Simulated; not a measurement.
# EuCu2Sb2: parallel and opposed starts, part 2 of 2

Wanted: the moments of EuCu2Sb2 and the energy of each order that was tried.

Plane-wave spin-polarised DFT; first run at PBEsol with U = 6 eV on Eu f; each input names its own settings.

So far. Step 2 (Run 1 (ferro ++)): The run ends ferromagnetic, with moments up to 6.95 μB.

## Step 3: Start 2: antiferro q=(1/2,1/2,0) +−+−

Level of this step: PBEsol with U = 6 eV on Eu f; plane-wave spin-polarised DFT, collinear, default PAW files, self-consistent single point.

Wavevectors q are in fractions of the reciprocal vectors of the first cell as typed.

Now an order with opposed moments, at the same cutoff and smearing.

The cell is doubled to 20 atoms to hold this order.

Contents of input.yaml:

```yaml
crystal:
  lattice:
    - [8.9752, 0.0, 0.0]
    - [4.4876, 4.4876, 0.0]
    - [0.0, 0.0, 10.7779]
  atoms:
    - { symbol: Eu, position: [0.25, 0.0, 0.23705797], spin: 7.0 }
    - { symbol: Eu, position: [0.75, 0.0, 0.23705797], spin: -7.0 }
    - { symbol: Eu, position: [0.75, 0.5, 0.76294203], spin: 7.0 }
    - { symbol: Eu, position: [0.25, 0.5, 0.76294203], spin: -7.0 }
    - { symbol: Cu, position: [0.0, 0.0, 0.0] }
    - { symbol: Cu, position: [0.5, 0.0, 0.0] }
    - { symbol: Cu, position: [0.0, 0.5, 0.0] }
    - { symbol: Cu, position: [0.5, 0.5, 0.0] }
    - { symbol: Cu, position: [0.25, 0.0, 0.63265517] }
    - { symbol: Cu, position: [0.75, 0.0, 0.63265517] }
    - { symbol: Cu, position: [0.75, 0.5, 0.36734483] }
    - { symbol: Cu, position: [0.25, 0.5, 0.36734483] }
    - { symbol: Sb, position: [0.0, 0.0, 0.5] }
    - { symbol: Sb, position: [0.5, 0.0, 0.5] }
    - { symbol: Sb, position: [0.0, 0.5, 0.5] }
    - { symbol: Sb, position: [0.5, 0.5, 0.5] }
    - { symbol: Sb, position: [0.25, 0.0, 0.87027921] }
    - { symbol: Sb, position: [0.75, 0.0, 0.87027921] }
    - { symbol: Sb, position: [0.75, 0.5, 0.12972079] }
    - { symbol: Sb, position: [0.25, 0.5, 0.12972079] }
magnetization:
  spin_polarized: true
kpoints:
  mp_grid: { grid: [4, 8, 4] }
hamiltonian:
  xc: pbesol
  hubbard:
    sites: [{ species: Eu, l: f, u_eff: 6.0 }]
    projectors: ortho-atomic
scf:
  occupations: { method: fermi_dirac, width: 0.15 }
  lower_state_search: "off"
checkpoint:
  write: ground.run
  compress: false
  write_wavefunctions: false
  write_every: 100000
output:
  write_density: true
  write_potential: true
  elf: true
  volumetric_format: npy
```

Started as:

```
$ dft run input.yaml --threads 8 --pin off --max-ram 16384MiB --backend cpu --events-out ev --progress --plain --runs-dir out
```

Numbers of over 12 decimals in the logs are rounded to 6 here.

The program printed:

```text
[...]
Crystal: 20 atoms, lattice volume = 434.103 Å³
Basis set: ecut = 420 eV, 8449 PW (Γ)
Bands: 221, of which v1, the nominal top of the filled ones, is band 170 counted from 1 (169 counted from 0)
Symmetry: 8 space group operations
[...]
k-points: 39 of 128
[...]
Starting moments: Σ|m| = 28 μB on 4 of 20 sites
Starting magnetic order: antiferromagnet; a translation exchanges its spin sublattices: spin-degenerate at every k-point
[...]
SCF iter   1: F=—  HF=-138649.249704 eV  |F-HF|=—  |Δ(HF+E_count)|=         —  Δρ=2.07e-1 (↑2.07e-1 ↓2.07e-1)  dr2=1.80e2  dr2_m=1.19e2  M=0.000 μB ∫|m|=31.158 μB  β_m=1.00  ethr=3.10e-3  ⟨swp⟩=6.0  Hψ=32073  notcnv=0  defer=5
[...]
SCF iter  17: F=-138640.847754 eV  HF=-138640.847754 eV  |F-HF|=4.55e-8  |Δ(HF+E_count)|=   7.83e-9  Δρ=1.90e-6 (↑1.90e-6 ↓1.90e-6)  dr2=6.10e-8  dr2_m=2.61e-10  M=0.000 μB ∫|m|=28.533 μB  ethr=2.94e-11  ⟨swp⟩=14.0  Hψ=48590  notcnv=0
SCF 1, on 221 bands, converged in 17 iterations: F = -138640.847754 eV; the run's SCF on all bands comes behind
[...]
SCF converged after 17 iterations
Magnetization: 0.0000 μB (170.0000 up, 170.0000 down)
Absolute magnetization: 28.5534 μB (∫|ρ↑−ρ↓|, with the PAW one-centre terms)
[...]
Per-site moments (μB) at R_I (Å): [(6.948383, 1.393226), (-6.948383, 1.393226), (6.948383, 1.393226), (-6.948383, 1.393226), (-5.971371004960897e-17, 1.090544), (2.2850720378890155e-17, 1.090544), (2.824658322272131e-16, 1.090544), (-2.5695282824409743e-16, 1.090544), (-0.00017282, 1.056449), (0.00017282, 1.056449), (-0.00017282, 1.056449), (0.00017282, 1.056449), (-4.280589882796377e-17, 1.097499), (1.4989333582242955e-17, 1.097499), (2.044691589907095e-16, 1.097499), (-2.1610930500557328e-16, 1.097499), (0.000962524, 1.056449), (-0.000962524, 1.056449), (0.000962524, 1.056449), (-0.000962524, 1.056449)]
Free energy (F): -138640.847754 eV
[...]
Internal energy: -138640.442064 eV  (E = F + TS)
E sigma→0 (E₀):  -138640.644909 eV
Entropy (-TS):   -0.405690 eV (-20.284 meV/atom)
Fermi energy:    12.965704 eV
[...]
--- Band table (eV; the first three rows and the last of 78) ---
  k-point 0 ↑: bands = [... 166 lower, 12.9727, 12.9875, 12.9883, 13.4578, 13.4592, 13.5040, 14.5659, 14.9060, ... 47 higher]
  k-point 1 ↑: bands = [... 166 lower, 12.3824, 12.7802, 13.3255, 13.5338, 13.5479, 13.5492, 14.2574, 14.2858, ... 47 higher]
  k-point 2 ↑: bands = [... 166 lower, 11.7085, 12.7165, 13.5908, 13.6513, 13.6567, 13.6578, 13.9122, 13.9505, ... 47 higher]
  k-point 38 ↓: bands = [... 166 lower, 11.8100, 11.9180, 12.3144, 12.3151, 13.2236, 13.2641, 14.5307, 14.7850, ... 47 higher]
Bands: 225, of which v1, the nominal top of the filled ones, is band 170 counted from 1 (169 counted from 0)
[...]
SCF iter   3: F=-138640.847754 eV  HF=-138640.847754 eV  |F-HF|=5.73e-9  |Δ(HF+E_count)|=  9.31e-10  Δρ=8.19e-7 (↑8.19e-7 ↓8.19e-7)  dr2=1.32e-8  dr2_m=3.84e-10  M=0.000 μB ∫|m|=28.534 μB  ethr=4.38e-12  ⟨swp⟩=2.0  Hψ=24189  notcnv=0
SCF 2 converged in 3 iterations: F = -138640.847754 eV  dr2 = 1.32e-8
SCF converged after 20 iterations (17 of them on 221 bands)
Magnetization: 0.0000 μB (170.0000 up, 170.0000 down)
Absolute magnetization: 28.5534 μB (∫|ρ↑−ρ↓|, with the PAW one-centre terms)
[...]
Per-site moments (μB) at R_I (Å): [(6.948387, 1.393226), (-6.948387, 1.393226), (6.948387, 1.393226), (-6.948387, 1.393226), (6.160254947817927e-17, 1.090544), (-7.594270224631656e-17, 1.090544), (5.824367795377305e-16, 1.090544), (-6.428237194883984e-16, 1.090544), (-0.000172802, 1.056449), (0.000172802, 1.056449), (-0.000172802, 1.056449), (0.000172802, 1.056449), (1.3422652343748035e-17, 1.097499), (1.7536398147746842e-18, 1.097499), (2.485889538334475e-16, 1.097499), (-2.922259021933308e-16, 1.097499), (0.000962518, 1.056449), (-0.000962518, 1.056449), (0.000962518, 1.056449), (-0.000962518, 1.056449)]
Free energy (F): -138640.847754 eV
[...]
Internal energy: -138640.442064 eV  (E = F + TS)
E sigma→0 (E₀):  -138640.644909 eV
Entropy (-TS):   -0.405690 eV (-20.285 meV/atom)
Fermi energy:    12.965703 eV
[...]
--- Band table (eV; the first three rows and the last of 78) ---
  k-point 0 ↑: bands = [... 166 lower, 12.9727, 12.9875, 12.9883, 13.4578, 13.4592, 13.5040, 14.5659, 14.9060, ... 51 higher]
  k-point 1 ↑: bands = [... 166 lower, 12.3824, 12.7802, 13.3255, 13.5338, 13.5479, 13.5492, 14.2574, 14.2858, ... 51 higher]
  k-point 2 ↑: bands = [... 166 lower, 11.7085, 12.7165, 13.5908, 13.6513, 13.6567, 13.6578, 13.9122, 13.9505, ... 51 higher]
  k-point 38 ↓: bands = [... 166 lower, 11.8100, 11.9180, 12.3144, 12.3151, 13.2236, 13.2641, 14.5307, 14.7850, ... 51 higher]
Occupation matrices written to <dir>
```

The job ended after 1.7 min (8 threads of Intel Xeon Platinum 8559C (Emerald Rapids), shared host; peak memory 7.8 GiB).

Site moment by atom:

```
atom  site moment (μB)
 Eu1              6.95
 Eu2             -6.95
 Eu3              6.95
 Eu4             -6.95
 Cu5              0.00
 Cu6              0.00
 Cu7              0.00
 Cu8              0.00
 Cu9              0.00
Cu10              0.00
Cu11              0.00
Cu12              0.00
Sb13              0.00
Sb14              0.00
Sb15              0.00
Sb16              0.00
Sb17              0.00
Sb18              0.00
Sb19              0.00
Sb20              0.00
```

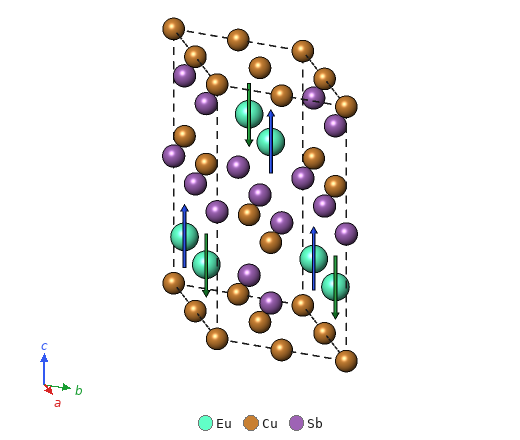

Site moment as arrows, the longest 6.95 μB. Up and down stand for the sign. Arrows give size and sign along the axis of quantisation, drawn up and down the page. The two directions have two colours. Some periodic images of atoms are drawn too.

The run ends antiferromagnetic, with moments up to 6.95 μB, 0.100 meV an atom above the first run in free energy.

## Step 4: Start 3: antiferro +−

The density is converged from the given moments; the state reached depends on that start.

input.yaml, the sections that differ from step 3:

```yaml
crystal:
  lattice:
    - [4.4876, 0.0, 0.0]
    - [0.0, 4.4876, 0.0]
    - [0.0, 0.0, 10.7779]
  atoms:
    - { symbol: Eu, position: [0.5, 0.0, 0.23705797], spin: 7.0 }
    - { symbol: Eu, position: [0.0, 0.5, 0.76294203], spin: -7.0 }
    - { symbol: Cu, position: [0.0, 0.0, 0.0] }
    - { symbol: Cu, position: [0.5, 0.5, 0.0] }
    - { symbol: Cu, position: [0.5, 0.0, 0.63265517] }
    - { symbol: Cu, position: [0.0, 0.5, 0.36734483] }
    - { symbol: Sb, position: [0.0, 0.0, 0.5] }
    - { symbol: Sb, position: [0.5, 0.5, 0.5] }
    - { symbol: Sb, position: [0.5, 0.0, 0.87027921] }
    - { symbol: Sb, position: [0.0, 0.5, 0.12972079] }
kpoints:
  mp_grid: { grid: [8, 8, 4] }
# magnetization, hamiltonian, scf, checkpoint: as in step 3
# output: removed
```

The program printed:

```text
[...]
Crystal: 10 atoms, lattice volume = 217.051 Å³
Basis set: ecut = 420 eV, 4269 PW (Γ)
Bands: 111, of which v1, the nominal top of the filled ones, is band 85 counted from 1 (84 counted from 0)
Symmetry: 8 space group operations
[...]
k-points: 45 of 256 (time reversal used)
[...]
Starting moments: Σ|m| = 14 μB on 2 of 10 sites
[...]
k-point 1 ↑: bands = [... 81 lower, 12.3827, 12.7537, 13.3622, 13.5363, 13.5468, 13.5468, 14.7174, 14.8275, ... 24 higher]
  k-point 2 ↑: bands = [... 81 lower, 11.7102, 12.6996, 13.6033, 13.6540, 13.6540, 13.6810, 14.2433, 14.5995, ... 24 higher]
  k-point 44 ↓: bands = [... 81 lower, 11.0234, 11.0298, 11.0306, 11.0306, 13.7988, 14.0677, 15.7385, 15.7385, ... 24 higher]
Occupation matrices written to <dir>
[key lines of the parts left out:]
SCF converged after 21 iterations (18 of them on 111 bands)
Magnetization: -0.0000 μB (85.0000 up, 85.0000 down)
Free energy (F): -69320.427801 eV
Fermi energy:    12.966074 eV
```

Wall time 71 s (8 threads); peak memory 2.6 GiB; 8.7 min of CPU time.

Site moment by atom:

| atom | site moment (μB) |
| --- | --- |
| Eu1 | 6.95 |
| Eu2 | -6.95 |
| Cu3 | 0.00 |
| Cu4 | 0.00 |
| Cu5 | 0.01 |
| Cu6 | -0.01 |
| Sb7 | 0.00 |
| Sb8 | 0.00 |
| Sb9 | 0.01 |
| Sb10 | -0.01 |

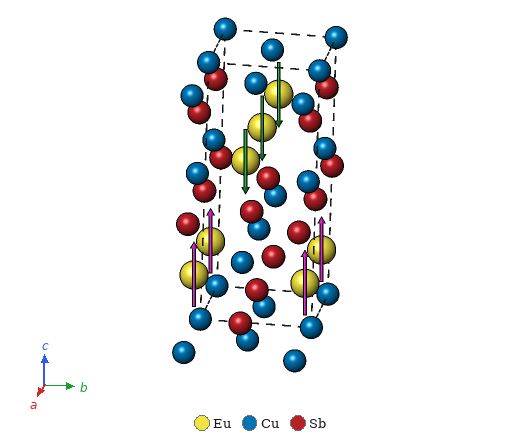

Site moment as arrows, the longest 6.95 μB. Up and down stand for the sign. Arrows give size and sign along the axis of quantisation, drawn up and down the page. The two directions have two colours. 2×1×1 cells are drawn. Some periodic images of atoms are drawn too.

The run ends antiferromagnetic, with moments up to 6.95 μB, 0.292 meV an atom below the first run in free energy.

## Step 5: Order 4, typed as antiferro q=(0,1/2,0) +−+−

This order needs a doubled cell of 20 atoms.

input.yaml, the sections that differ from step 4:

```yaml
crystal:
  lattice:
    - [4.4876, 0.0, 0.0]
    - [0.0, 8.9752, 0.0]
    - [0.0, 0.0, 10.7779]
  atoms:
    - { symbol: Eu, position: [0.5, 0.0, 0.23705797], spin: 7.0 }
    - { symbol: Eu, position: [0.5, 0.5, 0.23705797], spin: -7.0 }
    - { symbol: Eu, position: [0.0, 0.25, 0.76294203], spin: 7.0 }
    - { symbol: Eu, position: [0.0, 0.75, 0.76294203], spin: -7.0 }
    - { symbol: Cu, position: [0.0, 0.0, 0.0] }
    - { symbol: Cu, position: [0.0, 0.5, 0.0] }
    - { symbol: Cu, position: [0.5, 0.25, 0.0] }
    - { symbol: Cu, position: [0.5, 0.75, 0.0] }
    - { symbol: Cu, position: [0.5, 0.0, 0.63265517] }
    - { symbol: Cu, position: [0.5, 0.5, 0.63265517] }
    - { symbol: Cu, position: [0.0, 0.25, 0.36734483] }
    - { symbol: Cu, position: [0.0, 0.75, 0.36734483] }
    - { symbol: Sb, position: [0.0, 0.0, 0.5] }
    - { symbol: Sb, position: [0.0, 0.5, 0.5] }
    - { symbol: Sb, position: [0.5, 0.25, 0.5] }
    - { symbol: Sb, position: [0.5, 0.75, 0.5] }
    - { symbol: Sb, position: [0.5, 0.0, 0.87027921] }
    - { symbol: Sb, position: [0.5, 0.5, 0.87027921] }
    - { symbol: Sb, position: [0.0, 0.25, 0.12972079] }
    - { symbol: Sb, position: [0.0, 0.75, 0.12972079] }
kpoints:
  mp_grid: { grid: [8, 4, 4] }
# magnetization, hamiltonian, scf, checkpoint: as in step 4
```

The program printed:

```text
[...]
Crystal: 20 atoms, lattice volume = 434.103 Å³
Basis set: ecut = 420 eV, 8487 PW (Γ)
Bands: 221, of which v1, the nominal top of the filled ones, is band 170 counted from 1 (169 counted from 0)
Symmetry: 4 space group operations
[...]
k-points: 50 of 128
[...]
Starting moments: Σ|m| = 28 μB on 4 of 20 sites
[...]
k-point 1 ↑: bands = [... 166 lower, 12.3906, 12.6542, 12.6546, 12.7820, 13.3244, 13.5407, 13.5430, 13.5477, ... 51 higher]
  k-point 2 ↑: bands = [... 166 lower, 12.6873, 12.7211, 12.7230, 12.7233, 13.6111, 13.6423, 13.6503, 13.6555, ... 51 higher]
  k-point 49 ↓: bands = [... 166 lower, 11.6679, 11.6679, 11.8027, 11.8027, 14.3247, 14.3247, 14.5328, 14.5328, ... 51 higher]
Occupation matrices written to <dir>
[key lines of the parts left out:]
SCF converged after 20 iterations (17 of them on 221 bands)
Magnetization: 0.0000 μB (170.0000 up, 170.0000 down)
Free energy (F): -138640.852400 eV
Fermi energy:    12.964615 eV
```

It took 2 min on 8 threads; peak memory 9 GiB.

The run ends antiferromagnetic, with moments up to 6.95 μB, 0.132 meV an atom below the first run in free energy.

## Step 6: Order 5, typed as antiferro q=(0,0,1/2) +−−+

This order needs a doubled cell of 20 atoms.

This run holds the same structure in another cell (b 8.975 → 4.488 Å, c 10.778 → 21.556 Å).

input.yaml, the sections that differ from step 5:

```yaml
crystal:
  lattice:
    - [4.4876, 0.0, 0.0]
    - [0.0, 4.4876, 0.0]
    - [0.0, 0.0, 21.5558]
  atoms:
    - { symbol: Eu, position: [0.5, 0.0, 0.118528985], spin: 7.0 }
    - { symbol: Eu, position: [0.5, 0.0, 0.618528985], spin: -7.0 }
    - { symbol: Eu, position: [0.0, 0.5, 0.381471015], spin: -7.0 }
    - { symbol: Eu, position: [0.0, 0.5, 0.881471015], spin: 7.0 }
    - { symbol: Cu, position: [0.0, 0.0, 0.0] }
    - { symbol: Cu, position: [0.0, 0.0, 0.5] }
    - { symbol: Cu, position: [0.5, 0.5, 0.0] }
    - { symbol: Cu, position: [0.5, 0.5, 0.5] }
    - { symbol: Cu, position: [0.5, 0.0, 0.316327585] }
    - { symbol: Cu, position: [0.5, 0.0, 0.816327585] }
    - { symbol: Cu, position: [0.0, 0.5, 0.183672415] }
    - { symbol: Cu, position: [0.0, 0.5, 0.683672415] }
    - { symbol: Sb, position: [0.0, 0.0, 0.25] }
    - { symbol: Sb, position: [0.0, 0.0, 0.75] }
    - { symbol: Sb, position: [0.5, 0.5, 0.25] }
    - { symbol: Sb, position: [0.5, 0.5, 0.75] }
    - { symbol: Sb, position: [0.5, 0.0, 0.435139605] }
    - { symbol: Sb, position: [0.5, 0.0, 0.935139605] }
    - { symbol: Sb, position: [0.0, 0.5, 0.064860395] }
    - { symbol: Sb, position: [0.0, 0.5, 0.564860395] }
kpoints:
  mp_grid: { grid: [8, 8, 2] }
# magnetization, hamiltonian, scf, checkpoint: as in step 5
```

The program printed:

```text
[...]
Crystal: 20 atoms, lattice volume = 434.103 Å³
Basis set: ecut = 420 eV, 8521 PW (Γ)
Bands: 221, of which v1, the nominal top of the filled ones, is band 170 counted from 1 (169 counted from 0)
Symmetry: 16 space group operations
[...]
k-points: 30 of 128
[...]
Starting moments: Σ|m| = 28 μB on 4 of 20 sites
[...]
k-point 1 ↑: bands = [... 166 lower, 13.2106, 13.4847, 13.5041, 13.5041, 13.5105, 13.5594, 13.5899, 13.5899, ... 51 higher]
  k-point 2 ↑: bands = [... 166 lower, 13.0177, 13.2068, 13.3312, 13.4681, 13.4947, 13.6748, 13.9761, 14.0440, ... 51 higher]
  k-point 29 ↓: bands = [... 166 lower, 11.0428, 11.0428, 11.0435, 11.0435, 14.1841, 14.1841, 14.3685, 14.3685, ... 51 higher]
Occupation matrices written to <dir>
[key lines of the parts left out:]
SCF converged after 20 iterations (17 of them on 221 bands)
Magnetization: 0.0000 μB (170.0000 up, 170.0000 down)
Free energy (F): -138640.854472 eV
Fermi energy:    12.964832 eV
```

Elapsed: 78 s, on 8 threads; peak memory 6.8 GiB; 9.8 min of CPU time.

The run ends antiferromagnetic, with moments up to 6.95 μB, 0.236 meV an atom below the first run in free energy.

## Step 7: Energies of the orders

Lowest of the starts tried; no proof of the ground state. Ranking, by row:

| typed order | final state | order kept | energy over the lowest (meV an atom) | energy (meV a magnetic atom) | largest moment (μB) | net moment (μB a cell) | atoms |
| --- | --- | --- | --- | --- | --- | --- | --- |
| antiferro +- | antiferromagnetic | yes | 0 | 0 | 6.952 | 0 | 10 |
| antiferro q=(0,0,1/2) +--+ | antiferromagnetic | yes | 0.056 | 0.282 | 6.95 | 0 | 20 |
| antiferro q=(0,1/2,0) +-+- | antiferromagnetic | yes | 0.16 | 0.801 | 6.951 | 0 | 20 |
| ferro ++ | ferromagnetic | yes | 0.292 | 1.462 | 6.946 | 14.01 | 10 |
| antiferro q=(1/2,1/2,0) +-+- | antiferromagnetic | yes | 0.392 | 1.962 | 6.948 | 0 | 20 |

## Step 8: Against a Heisenberg model

Couplings from a run on the lowest state (constrained moments), the nearest shells, then any above a tenth of the largest J:

```csv
pair,distance (Å),mean J (meV),range within the shell (meV)
Eu–Eu,4.49,0.181,0
Eu–Eu,6.02,0.0602,0
Eu–Eu,6.35,-0.0565,0
Eu–Eu,6.50,-0.0384,0
Eu–Eu,8.74,-0.0200,0
Eu–Eu,8.98,-0.00845,0
Eu–Eu,9.08,-0.0527,0
Eu–Eu,10.03,0.00134,0
Eu–Eu,10.80,-0.0575,0
```

With E = −Σ J e·e over ordered pairs, summed pair by pair out to 11.08 Å, the orders cost (meV a magnetic atom):

```
                 typed order  self-consistent  from the couplings
                antiferro +-              0.0                 0.0
  antiferro q=(0,0,1/2) +--+              0.3                 0.3
  antiferro q=(0,1/2,0) +-+-              0.8                 1.1
                    ferro ++              1.5                 1.6
antiferro q=(1/2,1/2,0) +-+-              2.0                 2.3
```

## Step 9: Results

| Item | Value |
| --- | --- |
| lowest state found | antiferromagnetic (typed antiferro +−) |
| largest site moment in that state | 6.95 μB |
| net moment a cell in that state | 0 μB |
| next state | antiferromagnetic, 0.282 meV a magnetic atom higher |

**Reading.** Of the runs that finished, the antiferromagnetic state from the start «antiferro +−» lies lowest, with moments up to 6.95 μB, 0.28 meV a magnetic atom below the next, another antiferromagnetic state. The two lowest states lie so close that the mesh, the functional or spin–orbit coupling could swap them. The moments on Eu change by no more than 1 % between the orders, so they keep their size. The couplings rank the orders as the self-consistent runs do; the largest miss is 0.293 meV, on an order at 1.96 meV. These are free energies at a smearing of 0.15 eV; extrapolated to zero width the step to the next state is 0.387 meV a magnetic atom.

To bear in mind: Only free energies at a smearing of 0.15 eV are compared; with states at the Fermi level the differences shift at zero width. Only 5 distinct end states were reached, which is no proof of the ground state: further patterns and wavevectors are not in the ranking. The cell is a database entry; whether it is the phase that this substance takes at low temperature was not checked, so the results belong to this structure alone. The program's own search for lower states was off in the run that this rests on. The 4f shell is half filled, so it carries no orbital moment to first order.

[Logs and program files are shortened in this print: banners, set-up blocks, solver, clock and traceback lines can be left out without a mark of their own.]

[Logs are printed without paths, hosts, clocks, repeated set-up lines and the standing remarks that a program may print on its own settings, such as how far it seeks lower states.]

[Hosts, paths, dates, database ids (printed as entryN), source tags and the programs' standing remarks are cut or masked in the printed files.]

[Where a cell is said to come from a database of computed structures, the database is the Materials Project.]
